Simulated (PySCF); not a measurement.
# CH3Cl (chloromethane): CCSDT/STO-6G

What is the vertical ionisation energy of CH3Cl (chloromethane) at CCSDT/STO-6G? The job is set up through a Python script.

The calculation is run with PySCF 2.14.0.

8 further runs of the same task are left out: 8 set aside as unsound or not needed.

**Measured values to compare with.**

From NIST CCCBDB, for the gas: vertical ionisation energy 11.29 eV.

The results are compared with them further down.

### Step 1. The molecule

The species is CH3Cl (5 atoms), meant as a singlet with charge 0. As SMILES, `CCl`. The coordinates come from a PBE0-D4/def2-TZVP relaxation.

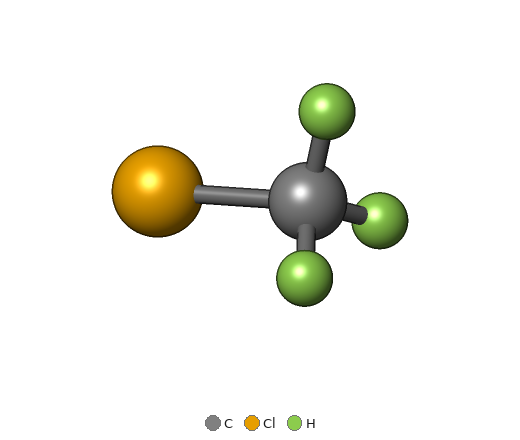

The structure, seen from a chosen angle (carbon grey, chlorine amber, hydrogen green).

### Step 2. The energy at CCSDT/STO-6G

input.py reads:

```python
from pyscf import gto, cc

mol = gto.M(
    atom=[
    ('C', (-0.120900, 0.010000, 0.051300)),
    ('Cl', (1.469400, -0.290800, -0.672500)),
    ('H', (-0.284800, -0.715400, 0.844700)),
    ('H', (-0.880000, -0.097100, -0.720100)),
    ('H', (-0.133800, 1.019700, 0.455100)),
],
    basis='sto-6g',
    charge=0,
    verbose=4,
    max_memory=1860,
)

hf = mol.RHF()
hf.conv_tol = 1e-10
hf.kernel()
if not hf.converged:
    hf = hf.newton().run(hf.mo_coeff, hf.mo_occ)

mycc = cc.CCSDT(hf, frozen=6)
mycc.kernel()
e_final = mycc.e_tot
print('Final energy', e_final)
```

Launch:

```console
$ OMP_NUM_THREADS=1 python input.py
```

The log of the run:

```text
PySCF version 2.14.0

[... 53 lines left out ...]
converged SCF energy = -497.510353713781
[... 16 lines left out ...]
WARN: A large `blksize` is being used, which may cause large memory consumption
[... 13 lines left out ...]
Init t2, MP2 energy = -497.573629914616  E_corr(MP2) -0.063276200835
[... 11 lines left out ...]
RCCSDT converged
[... 3 lines left out ...]
Final energy -497.59659128164367
```

Run time: 1.6 s. Hardware: 1 thread of Arm Neoverse N1, shared host; peak memory 0.12 GiB.

### Step 3. The doublet cation at the same level

start.xyz reads:

```xyz
5
CH3Cl
C     -0.120900     0.010000     0.051300
Cl     1.469400    -0.290800    -0.672500
H     -0.284800    -0.715400     0.844700
H     -0.880000    -0.097100    -0.720100
H     -0.133800     1.019700     0.455100
```

input.py reads:

```python
from pyscf import gto, scf, cc

system = gto.M(
    atom='start.xyz',
    verbose=4,
    basis='sto-6g',
    charge=1,
    spin=1,
    max_memory=1860,
)

mf = scf.UHF(system)
mf.conv_tol = 1e-10
mf.kernel()
if not mf.converged:
    mf = mf.newton().run(mf.mo_coeff, mf.mo_occ)

mycc = cc.CCSDT(mf, frozen=6)
mycc.kernel()
etot = mycc.e_tot
print('Final energy', etot)
```

Launch:

```console
$ OMP_NUM_THREADS=1 python input.py
```

The log of the run:

```text
PySCF version 2.14.0

[... 39 lines left out ...]
WARN: beta  nocc = 12  HOMO -0.373266566739825 >= LUMO -0.373241296753867
[... 50 lines left out ...]
converged SCF energy = -497.152966365281  <S^2> = 0.75287369  2S+1 = 2.0028716
[... 17 lines left out ...]
WARN: A large `blksize_v_aaa` is being used, which may cause large memory consumption
[... 3 lines left out ...]
WARN: A large `blksize_v_aab` is being used, which may cause large memory consumption
[... 10 lines left out ...]
Init t2, MP2 energy = -0.0594883054086118
[... 16 lines left out ...]
UCCSDT converged
[... 3 lines left out ...]
Final energy -497.23551188988023
```

It took 2.2 s on 1 thread of Arm Neoverse N1, shared host; peak memory 0.1 GiB.

### Step 4. Results

At CCSDT/STO-6G, 6 core orbitals frozen:

```
                                                                  quantity          value
                                               singlet CH3Cl: total energy  -497.59659 Eh
                       singlet CH3Cl: dipole moment (Hartree–Fock density)         2.26 D
                        singlet CH3Cl: HOMO energy (Hartree–Fock orbitals)      -10.48 eV
                        singlet CH3Cl: LUMO energy (Hartree–Fock orbitals)       10.13 eV
                      singlet CH3Cl: HOMO–LUMO gap (Hartree–Fock orbitals)       20.61 eV
                singlet CH3Cl: correlation energy (6 core orbitals frozen)      -86.2 mEh
                                              singlet CH3Cl: T1 diagnostic          0.005
                                              doublet cation: total energy  -497.23551 Eh
doublet cation: HOMO energy (Hartree–Fock orbitals) (highest over α and β)      -20.88 eV
 doublet cation: LUMO energy (Hartree–Fock orbitals) (lowest over α and β)       -8.94 eV
               doublet cation: correlation energy (6 core orbitals frozen)      -82.5 mEh
                         doublet cation: ⟨S²⟩ of the reference determinant          0.753
                                             doublet cation: T1 diagnostic          0.015
                        vertical ionisation energy (to the doublet cation)       9.825 eV
```

**Reading.** Removing an electron at fixed nuclei costs 9.83 eV (948 kJ/mol). The measured vertical value is 11.29 eV (NIST CCCBDB): this level is 1.46 eV (13 %) too low. In a minimal basis such a difference can be off by several eV, whatever the method. Mulliken charges (singlet CH3Cl) of the mean-field density run from -0.16 on Cl2 to +0.10 on H3; they depend strongly on the basis.
